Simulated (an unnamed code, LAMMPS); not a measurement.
## A ladder of settings on glassy 53P2O5-24SrO-24Li2O (mol %) (83 atoms)

One fixed geometry of glassy 53P2O5-24SrO-24Li2O (mol %) (83 atoms) is solved on a ladder of settings. A setting counts as converged where the r.m.s. difference of forces stays under 1 % of the r.m.s. force.

Calculated with the unnamed code; Kohn-Sham DFT, PBE, PAW (set soft_2), plane waves.

## Step 1: The structure

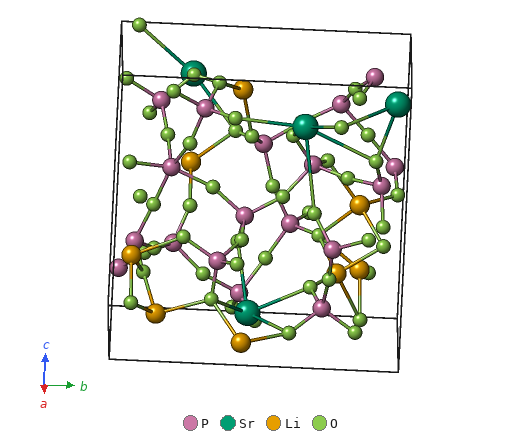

Start, viewed slightly off an axis; phosphorus pink, strontium teal, lithium orange, oxygen green. Bonds to atoms that aren't drawn are left out.

The cell holds 83 atoms: 18 P, 4 Sr, 8 Li and 53 O. Cell: a = 10.406 Å, b = 10.406 Å, c = 10.406 Å, α = 90.0°, β = 90.0°, γ = 90.0°. 83 atoms (18 P, 4 Sr, 8 Li, 53 O) placed at random at 2.74 g/cm³, melted at 4000 K for 10 ps at fixed volume with the Morse and Coulomb pair potential with partial charges (Pedone, Malavasi, Menziani, Cormack and Segre, J. Phys. Chem. B 110, 11780 (2006)). Quenched from 4000 K to 300 K at 20 K/ps and fixed volume, held 10 ps at zero pressure, then minimised at fixed cell.

Before any run, some limits are plain. The quench rate of 20 K/ps is orders of magnitude faster than experiment, which tends to freeze in extra defects. The network of bonds at the start is that of the classical potential that made the cell, and needn't be the one that DFT or experiment would give. Only the Γ point is sampled in the main run, in a cell whose shortest periodic width is 10 Å.

## Step 2: The classical run that made the cell

A classical potential makes the cell.

This step: classical MD, Morse and Coulomb pair potential with partial charges (Pedone, Malavasi, Menziani, Cormack and Segre, J. Phys. Chem. B 110, 11780 (2006)) (LAMMPS 22 Jul 2025 - Update 4).

in.lmp reads:

```
# melt-quench of P18Sr4Li8O53
units metal
atom_style charge
boundary p p p
region box block 0 10.3210 0 10.3210 0 10.3210
create_box 4 box
mass 1 30.9738   # P
mass 2 87.6200   # Sr
mass 3 6.9400   # Li
mass 4 15.9990   # O
create_atoms 1 random 18 727410 NULL overlap 1.5 maxtry 2000
create_atoms 2 random 4 727417 NULL overlap 1.5 maxtry 2000
create_atoms 3 random 8 727424 NULL overlap 1.5 maxtry 2000
create_atoms 4 random 53 727431 NULL overlap 1.5 maxtry 2000
pair_style hybrid/overlay pedone 5.5 coul/long 8.0
pair_coeff * * coul/long
pair_coeff 1 4 pedone 0.831326 2.585833 1.800790 1   # P-O
pair_coeff 2 4 pedone 0.019623 1.886000 3.328330 3   # Sr-O
pair_coeff 3 4 pedone 0.001114 3.429506 2.681360 1   # Li-O
pair_coeff 4 4 pedone 0.042395 1.379316 3.618701 22   # O-O
set type 1 charge 3
set type 2 charge 1.2
set type 3 charge 0.6
set type 4 charge -1.2
kspace_style pppm 1.0e-4
neigh_modify delay 0 every 1 check yes
thermo_style custom step time temp pe press density
thermo_modify norm yes
timestep 0.002
thermo 100
min_style cg
minimize 1e-4 1e-4 200 2000
reset_timestep 0
velocity all create 4000 727411 mom yes dist gaussian
# [... 14 lines left out ...]
thermo 1666
fix md all npt temp 300 300 0.2 iso 0 0 2
run 5000 post no
unfix md
thermo 100
min_style cg
minimize 0 1e-3 2000 20000
write_dump all custom glass.dump id type xs ys zs modify sort id
```

Run with:

```sh
> lmp -in in.lmp -log none -nocite
```

Numbers of over 12 decimals in the logs are rounded to 6 here.

Log:

```text
LAMMPS (22 Jul 2025 - Update 4)
Created orthogonal box = (0 0 0) to (10.321 10.321 10.321)
Created 18 atoms
Created 4 atoms
Created 8 atoms
Created 53 atoms
PPPM initialization ...
  G vector (1/distance) = 0.38740435
  grid = 12 12 12
  estimated relative force accuracy = 5.5075363e-05
   Step          Time           Temp          PotEng         Press         Density
         0   0              0             -5.4864408      427779.38      2.7360005
        87   0.174          0             -18.498059      10750.783      2.7360005
Minimization stats:
  Stopping criterion = energy tolerance
  Energy initial, next-to-last, final =
     -5.48644075971207  -18.4962274157537  -18.4980594140321
  Force two-norm initial, final = 278.10258 3.4029151
  Iterations, force evaluations = 87 116
   Step          Time           Temp          PotEng         Press         Density
[... 12 lines left out ...]
[... 1 line left out ...]
   Step          Time           Temp          PotEng         Press         Density
[... 12 lines left out ...]
   Step          Time           Temp          PotEng         Press         Density
[... 3 lines left out ...]
    103292   206.584        333.88271     -18.634954     -15024.121      2.6312577
    103500   207            314.01857     -18.642342     -15508.105      2.6695275
   Step          Time           Temp          PotEng         Press         Density
    103500   207            314.01857     -18.642342     -15507.869      2.6695275
    103526   207.052        314.01857     -18.67807      -1931.0936      2.6695275
Minimization stats:
  Stopping criterion = linesearch alpha is zero
  Energy initial, next-to-last, final =
     -18.6423415777721  -18.6780701870833  -18.6780701870833
  Force two-norm initial, final = 14.750205 0.55492863
  Iterations, force evaluations = 26 87
```

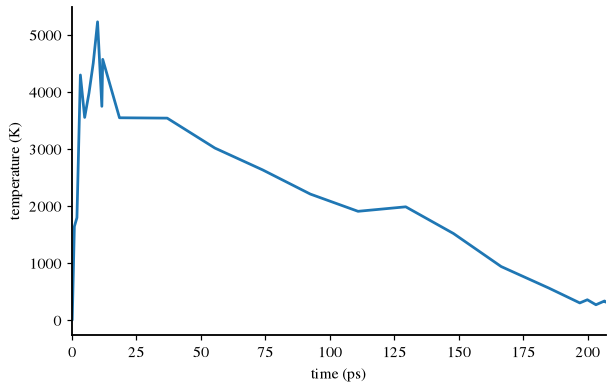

Temperature against time.

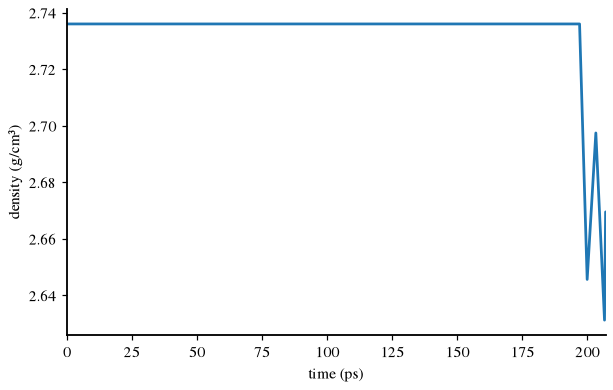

Density, plotted against time.

## Step 3: Plane-wave single point

This run is the reference for what follows, at a cutoff of 420 eV.

input.yaml reads:

```yaml
crystal:
  lattice:
    - [10.40597, 0.0, 0.0]
    - [0.0, 10.40597, 0.0]
    - [0.0, 0.0, 10.40597]
  atoms:
    - { symbol: P, position: [0.17508, 0.44774, 0.09774] }
    - { symbol: P, position: [0.4679, 0.07505, 0.31978] }
    - { symbol: P, position: [0.0524, 0.96593, 0.54164] }
    - { symbol: P, position: [0.16367, 0.50808, 0.6234] }
    - { symbol: P, position: [0.34917, 0.87866, 0.91006] }
    - { symbol: P, position: [0.1088, 0.76968, 0.76428] }
    - { symbol: P, position: [0.78344, 0.36049, 0.32199] }
    - { symbol: P, position: [0.21126, 0.21183, 0.27015] }
    - { symbol: P, position: [0.6812, 0.29494, 0.83634] }
    - { symbol: P, position: [0.30339, 0.14604, 0.78683] }
    - { symbol: P, position: [0.53497, 0.18893, 0.59678] }
    - { symbol: P, position: [0.89532, 0.75413, 0.40062] }
    - { symbol: P, position: [0.52837, 0.4501, 0.43608] }
    - { symbol: P, position: [0.01632, 0.03003, 0.13707] }
    - { symbol: P, position: [0.491, 0.67826, 0.61971] }
    - { symbol: P, position: [0.1507, 0.61271, 0.34447] }
    - { symbol: P, position: [0.66946, 0.91552, 0.58928] }
    - { symbol: P, position: [0.71909, 0.72864, 0.15984] }
    - { symbol: Sr, position: [0.00423, 0.25737, 0.82879] }
    - { symbol: Sr, position: [0.77958, 0.64217, 0.80543] }
    - { symbol: Sr, position: [0.52285, 0.47519, 0.09489] }
    - { symbol: Sr, position: [0.8264, 0.9571, 0.90762] }
    - { symbol: Li, position: [0.86232, 0.45346, 0.053] }
    - { symbol: Li, position: [0.42265, 0.77751, 0.22824] }
    - { symbol: Li, position: [0.37255, 0.42588, 0.84974] }
    - { symbol: Li, position: [0.75934, 0.06304, 0.32423] }
    - { symbol: Li, position: [0.3173, 0.84777, 0.45205] }
    - { symbol: Li, position: [0.72057, 0.1566, 0.11501] }
    - { symbol: Li, position: [0.02136, 0.26234, 0.52147] }
    - { symbol: Li, position: [0.2312, 0.85885, 0.20897] }
    - { symbol: O, position: [0.3429, 0.14503, 0.27371] }
    - { symbol: O, position: [0.12458, 0.63593, 0.69767] }
    - { symbol: O, position: [0.22824, 0.8144, 0.84197] }
    - { symbol: O, position: [0.25431, 0.712, 0.32798] }
    - { symbol: O, position: [0.04965, 0.89253, 0.16531] }
    - { symbol: O, position: [0.75218, 0.34561, 0.1802] }
    - { symbol: O, position: [0.4915, 0.13396, 0.45521] }
    - { symbol: O, position: [0.9931, 0.76356, 0.8493] }
    - { symbol: O, position: [0.78203, 0.39863, 0.82538] }
    - { symbol: O, position: [0.9097, 0.42669, 0.33706] }
    - { symbol: O, position: [0.1698, 0.54668, 0.4774] }
    - { symbol: O, position: [0.2849, 0.50457, 0.0239] }
    - { symbol: O, position: [0.97329, 0.08096, 0.57196] }
    - { symbol: O, position: [0.74426, 0.18161, 0.90327] }
    - { symbol: O, position: [0.56288, 0.34056, 0.90618] }
    - { symbol: O, position: [0.96504, 0.87642, 0.45288] }
    - { symbol: O, position: [0.33422, 0.86746, 0.05268] }
    - { symbol: O, position: [0.76679, 0.89119, 0.69266] }
    - { symbol: O, position: [0.17093, 0.26426, 0.39617] }
    - { symbol: O, position: [0.80998, 0.74798, 0.27923] }
    - { symbol: O, position: [0.57618, 0.10864, 0.2323] }
    - { symbol: O, position: [0.08098, 0.86795, 0.65517] }
    - { symbol: O, position: [0.47114, 0.82832, 0.8559] }
    - { symbol: O, position: [0.71722, 0.92713, 0.4537] }
    - { symbol: O, position: [0.27848, 0.25534, 0.87622] }
    - { symbol: O, position: [0.35612, 0.72946, 0.61074] }
    - { symbol: O, position: [0.3415, 0.02285, 0.86479] }
    - { symbol: O, position: [0.77338, 0.23858, 0.39877] }
    - { symbol: O, position: [0.59891, 0.04329, 0.62012] }
    - { symbol: O, position: [0.6351, 0.2481, 0.70166] }
    - { symbol: O, position: [0.88399, 0.06718, 0.18023] }
    - { symbol: O, position: [0.52195, 0.33575, 0.53089] }
    - { symbol: O, position: [0.76973, 0.61888, 0.07714] }
    - { symbol: O, position: [0.71676, 0.84751, 0.07948] }
    - { symbol: O, position: [0.18322, 0.10959, 0.71778] }
    - { symbol: O, position: [0.58785, 0.68683, 0.20716] }
    - { symbol: O, position: [0.66562, 0.44146, 0.37748] }
    - { symbol: O, position: [0.57553, 0.79917, 0.59295] }
    - { symbol: O, position: [0.05326, 0.42715, 0.02399] }
    - { symbol: O, position: [0.43492, 0.43166, 0.32819] }
    - { symbol: O, position: [0.03221, 0.06145, 0.99568] }
    - { symbol: O, position: [0.06058, 0.41044, 0.64567] }
    - { symbol: O, position: [0.29152, 0.46485, 0.67205] }
    - { symbol: O, position: [0.83455, 0.68628, 0.51219] }
    - { symbol: O, position: [0.43919, 0.93497, 0.33386] }
    - { symbol: O, position: [0.5091, 0.57865, 0.50594] }
    - { symbol: O, position: [0.21274, 0.31966, 0.16687] }
    - { symbol: O, position: [0.1517, 0.53334, 0.22] }
    - { symbol: O, position: [0.54761, 0.60443, 0.72942] }
    - { symbol: O, position: [0.17554, 0.97898, 0.46714] }
    - { symbol: O, position: [0.41197, 0.173, 0.68708] }
    - { symbol: O, position: [0.1141, 0.11514, 0.21316] }
    - { symbol: O, position: [0.01981, 0.67864, 0.36168] }
kpoints:
  mp_grid: { grid: [1, 1, 1] }
hamiltonian:
  xc: pbe
scf:
  occupations: { method: fixed }
output:
  forces: true
  stress: true
  populations: true
  dos:
    method: { smearing: { sigma: 0.1 } }
    de: 0.1
    projected: { site_lists: { Li: [Li], O: [O], P: [P], Sr: [Sr] } }
  eigenvalues: true
  write_density: true
  write_potential: true
  volumetric_format: npy
```

Run with:

```sh
> dft run input.yaml --threads 4 --pin off --max-ram 8192MiB --backend cpu --events-out ev --progress --plain --runs-dir out
```

Log:

```text
Engine: dft, aarch64-unknown-linux-gnu
Pseudopotentials: kind: paw
Pseudopotential: P, paw, valence charge 5, recommended cutoff 420 eV (normal), P.paw
Pseudopotential: Sr, paw, valence charge 10, recommended cutoff 420 eV (normal), Sr.paw
Pseudopotential: Li, paw, valence charge 3, recommended cutoff 420 eV (normal), Li.paw
Pseudopotential: O, paw, valence charge 6, recommended cutoff 420 eV (normal), O.paw
[... 5 lines on functional and potentials left out ...]
Crystal: 83 atoms, lattice volume = 1126.802 Å³
Basis set: ecut = 420 eV, 22119 PW (Γ), exchange–correlation on 144×144×144 points (8 copies of the dense FFT grid, shifted against one another)
Bands: 319, of which v1, the nominal top of the filled ones, is band 236 counted from 1 (235 counted from 0)
Symmetry: 1 space group operations
Space group: P1 (ITA 1), of the structure as read, at distance tolerance 1.0e-4 Å
k-points: 1
[... 9 lines on functional and potentials left out ...]
Initial density: superposition of atomic densities (neutral atoms: chi_scale 0, normalization atom), corrected by the library's trained network
Initial wavefunctions: pseudopotential atomic-orbital guess
Functional: x = pbe(κ = 0.804, μ = 0.219515), c = pbe(β = 0.066725)
SCF iter   1: F=—  HF=-59537.885470 eV  |F-HF|=—  |Δ(HF+E_count)|=         —  Δρ=3.53e-3  dr2=1.84e-1  ethr=1.77e-3  ⟨swp⟩=7.0  Hψ=1304  notcnv=0  defer=81
preconditioner: auto → Resta (q_TF=auto, 2.360 Å⁻¹)  ε∞=3.0  [insulator: Δε(μ)=2.870 eV  Ē_g=16.413 eV  n_scr=250 (ndim 8)  ℏωp=23.4 eV  f_vac=0.161  ε∞_Penn≈3.0]
SCF iter   2: F=—  HF=-59537.855028 eV  |F-HF|=—  |Δ(HF+E_count)|=   3.04e-2  Δρ=1.84e-3  dr2=4.02e-2  ethr=3.89e-5  ⟨swp⟩=4.0  Hψ=569  notcnv=0  defer=81
SCF iter   3: F=—  HF=-59537.853023 eV  |F-HF|=—  |Δ(HF+E_count)|=   2.00e-3  Δρ=7.74e-4  dr2=1.20e-2  ethr=8.52e-6  ⟨swp⟩=3.0  Hψ=442  notcnv=0  defer=81
SCF iter   4: F=—  HF=-59537.850982 eV  |F-HF|=—  |Δ(HF+E_count)|=   2.04e-3  Δρ=2.98e-4  dr2=1.26e-3  ethr=2.55e-6  ⟨swp⟩=3.0  Hψ=440  notcnv=0  defer=81
SCF iter   5: F=—  HF=-59537.850950 eV  |F-HF|=—  |Δ(HF+E_count)|=   3.18e-5  Δρ=1.69e-4  dr2=2.88e-4  ethr=2.67e-7  ⟨swp⟩=2.0  Hψ=542  notcnv=0  defer=81
SCF iter   6: F=—  HF=-59537.850936 eV  |F-HF|=—  |Δ(HF+E_count)|=   1.38e-5  Δρ=5.21e-5  dr2=2.50e-5  ethr=6.10e-8  ⟨swp⟩=3.0  Hψ=469  notcnv=0  defer=81
SCF iter   7: F=—  HF=-59537.853089 eV  |F-HF|=—  |Δ(HF+E_count)|=   2.15e-3  Δρ=2.09e-5  dr2=4.29e-6  ethr=5.30e-9  ⟨swp⟩=3.0  Hψ=528  notcnv=0  defer=81
SCF iter   8: F=—  HF=-59537.853090 eV  |F-HF|=—  |Δ(HF+E_count)|=   1.09e-6  Δρ=8.35e-6  dr2=6.57e-7  ethr=9.10e-10  ⟨swp⟩=3.0  Hψ=472  notcnv=0  defer=81
SCF iter   9: F=-59537.853091 eV  HF=-59537.853091 eV  |F-HF|=4.40e-8  |Δ(HF+E_count)|=   3.04e-7  Δρ=2.35e-6  dr2=6.10e-8  ethr=2.12e-11  ⟨swp⟩=31.0  Hψ=4392  notcnv=0
SCF 1 converged in 9 iterations: F = -59537.853091 eV  dr2 = 6.10e-8
  greatest PAW one-centre occupation: 1.000 electrons in one spin orbital (limit 2), on the Li atom at site 29 (counted from 0), in its partial waves of l = 0
SCF converged after 9 iterations
Free energy (F): -59537.853091 eV
Harris-Foulkes:  -59537.853091 eV  (|F-HF|=4.40e-8)
Internal energy: -59537.853091 eV  (E = F + TS)
E sigma→0 (E₀):  -59537.853091 eV
Fermi energy:    4.333774 eV
--- Per-component energies (eV) ---
  E_band       = -3155.495401
  E_kinetic    = 12009.635413
  E_local      = -33226.847721  (includes V_loc(G=0)·N_el)
  E_nonlocal   = 3639.178590
  E_hartree    = 11833.494374
  E_xc         = -5845.062117
  E_vxc        = -6905.281373  (∫ρ·V_xc dr)
  E_paw        = -29609.891396  (= ΣΔE_a)
  E_vpaw       = -2339.304825  (= ΣTr[D̂ρ^β])
  E_aug_tail   = 0.133968  (compensation charges beyond the density's cutoff)
  E_ewald      = -18338.494201
  E_smearing   = -0.000000  (= −TS)
  E_closure    = -0.000000  (closes the sum)
  Σ components = -59537.853091   (vs F -59537.853091, Δ=0.00e0)
--- Forces (eV/Å), atoms counted from 1 ---
  atom   1  P     -0.32852685    -0.49616858    -1.24420211
  atom   2  P      2.08824029    -0.71148868    -0.12265920
  atom   3  P      1.51640476     1.12188276    -2.18332433
  atom   4  P      2.18059541    -1.97697239     1.71472622
  atom   5  P      3.13621084    -0.21902222     0.25376543
  atom   6  P     -0.37791205     0.95848422     0.15690504
  atom   7  P      2.39919846    -1.61484573     0.53918265
  atom   8  P     -2.40819415     0.31590556     2.73554135
  atom   9  P     -1.07931749    -0.32345151     1.22153694
  atom  10  P     -3.11651182    -0.69210325     0.36948631
  atom  11  P      0.09613861    -0.78118906    -0.38696884
  atom  12  P     -1.68297725    -1.16544012     3.93627192
  atom  13  P      0.35852041    -1.67860729    -2.04615678
  atom  14  P     -1.12841131    -1.93532161    -0.90203462
[...]
atom  82  O      1.92650829     1.11502637     1.08341913
  atom  83  O      1.03062939    -1.17799823    -1.67895850
  max |Σ_I F_I| component: 1.30e-4 eV/Å
--- Stress (GPa, compression-positive) ---
        2.581827       0.020977       0.026727
        0.020979       3.462443       0.787743
        0.026724       0.787747       1.390316
  P = ⅓ Tr σ = 2.4782 GPa (24.782 kbar)
--- Band table (eV) ---
  k-point 0: bands = ["-40.8147", "-40.6304", "-40.6176", "-40.4845", [... 303 levels ...], "12.9408", "13.0197", "13.0582", "13.0939", "13.1328", "13.1580", "13.1941", "13.2132", "13.2693", "13.3106", "13.3899", "13.4390"]
--- Löwdin populations: 83 sites ---
  site symbol       q [e]
     0      P      2.7705
     1      P      2.7716
     2      P      2.8094
[...]
82      O      6.7256
  spilling = 0.016895 (of n_electrons = 472.000000)
```

Elapsed: 15 s, on 4 threads of Arm Neoverse V2, shared host; peak memory 1.3 GiB.

The run gave:

```
free energy                                      : -59537.8531 eV
free energy per atom                             : -717.3235 eV/atom
SCF cycles                                       : 9
pressure                                         : 2.478 GPa
r.m.s. force component                           : 1.102 eV/Å
longest force                                    : 4.437 eV/Å
Fermi energy                                     : 4.334 eV
gap (highest filled to lowest empty level) : 2.396 eV
spilling of the projection                       : 0.0169
```

The r.m.s. force component of 1.1 eV/Å and the pressure of 2.5 GPa set the scale for the differences below.

## Step 4: Cutoff 350 eV

A lower cutoff means fewer plane waves; the question is what that does to the forces. It goes from 420 to 350 eV.

input.yaml, the sections that differ from step 3:

```yaml
output:
  forces: true
  stress: true
  populations: true
  dos:
    method: { smearing: { sigma: 0.15 } }
    de: 0.1
    projected: { site_lists: { Li: [Li], O: [O], P: [P], Sr: [Sr] } }
  eigenvalues: true
basis:
  ecutwfc: "350 eV"
# crystal, kpoints, hamiltonian, scf: as in step 3
```

Log:

```text
Warning: basis.ecutwfc = 350 eV is below the records' recommended 420 eV, and the density's cutoff is lower with it unless basis.ecutrho_ratio is high enough to keep the records' density cutoff: compare with a run at a higher cutoff
[...]
Crystal: 83 atoms, lattice volume = 1126.802 Å³
Basis set: ecut = 350 eV, 16831 PW (Γ), exchange–correlation on 128×128×128 points (8 copies of the dense FFT grid, shifted against one another)
Bands: 319, of which v1, the nominal top of the filled ones, is band 236 counted from 1 (235 counted from 0)
Symmetry: 1 space group operations
[...]
k-points: 1
[...]
SCF iter   1: F=—  HF=-59533.421918 eV  |F-HF|=—  |Δ(HF+E_count)|=         —  Δρ=5.93e-3  dr2=2.21e-1  ethr=1.77e-3  ⟨swp⟩=7.0  Hψ=1302  notcnv=0  defer=81
[...]
SCF iter   9: F=—  HF=-59533.424926 eV  |F-HF|=—  |Δ(HF+E_count)|=   5.31e-7  Δρ=3.22e-6  dr2=1.01e-7  ethr=2.12e-11  ⟨swp⟩=29.0  Hψ=2851  notcnv=0
SCF iter  10: F=-59533.424926 eV  HF=-59533.424926 eV  |F-HF|=1.68e-9  |Δ(HF+E_count)|=   3.28e-8  Δρ=1.49e-6  dr2=2.07e-8  ethr=2.12e-11  ⟨swp⟩=5.0  Hψ=1017  notcnv=0
SCF 1 converged in 10 iterations: F = -59533.424926 eV  dr2 = 2.07e-8
[...]
SCF converged after 10 iterations
Free energy (F): -59533.424926 eV
[...]
Internal energy: -59533.424926 eV  (E = F + TS)
E sigma→0 (E₀):  -59533.424926 eV
Fermi energy:    4.332339 eV
[...]
Σ components = -59533.424926   (vs F -59533.424926, Δ=0.00e0)
--- Forces (eV/Å), atoms counted from 1 ---
  atom   1  P     -0.32886200    -0.49692923    -1.23195135
  atom   2  P      2.07951239    -0.70291841    -0.11845923
  atom   3  P      1.51306727     1.10559972    -2.18097536
  atom   4  P      2.17637307    -1.95903671     1.70791620
[...]
atom  83  O      1.03138421    -1.17633641    -1.67973252
  max |Σ_I F_I| component: 1.47e-4 eV/Å
--- Stress (GPa, compression-positive) ---
        2.483151       0.013984       0.029042
        0.013985       3.376548       0.791546
        0.029039       0.791549       1.302887
  P = ⅓ Tr σ = 2.3875 GPa (23.875 kbar)
--- Band table (eV) ---
[...]
--- Löwdin populations: 83 sites ---
  site symbol       q [e]
     0      P      2.7657
     1      P      2.7668
     2      P      2.8047
[...]
82      O      6.7300
  spilling = 0.016628 (of n_electrons = 472.000000)
```

The job ended after 11 s (4 threads; peak memory 1.1 GiB; 42 s of CPU time).

The program notes that the cutoff lies under the one recommended for these potentials.

Forces differ from the reference by 6.6 meV/Å r.m.s., 0.60 % of their size, within a tolerance of 1 %; the energy by +53 meV/atom, the pressure by -0.091 GPa and the gap by -0.005 eV.

(Part 1 of 4 ends here.)

[Logs are printed without paths, hosts, clocks, repeated set-up lines and the standing remarks that a program may print on its own settings, such as how far it seeks lower states.]

[Hosts, paths, dates, database ids (printed as entryN), source tags and the programs' standing remarks are cut or masked in the printed files.]
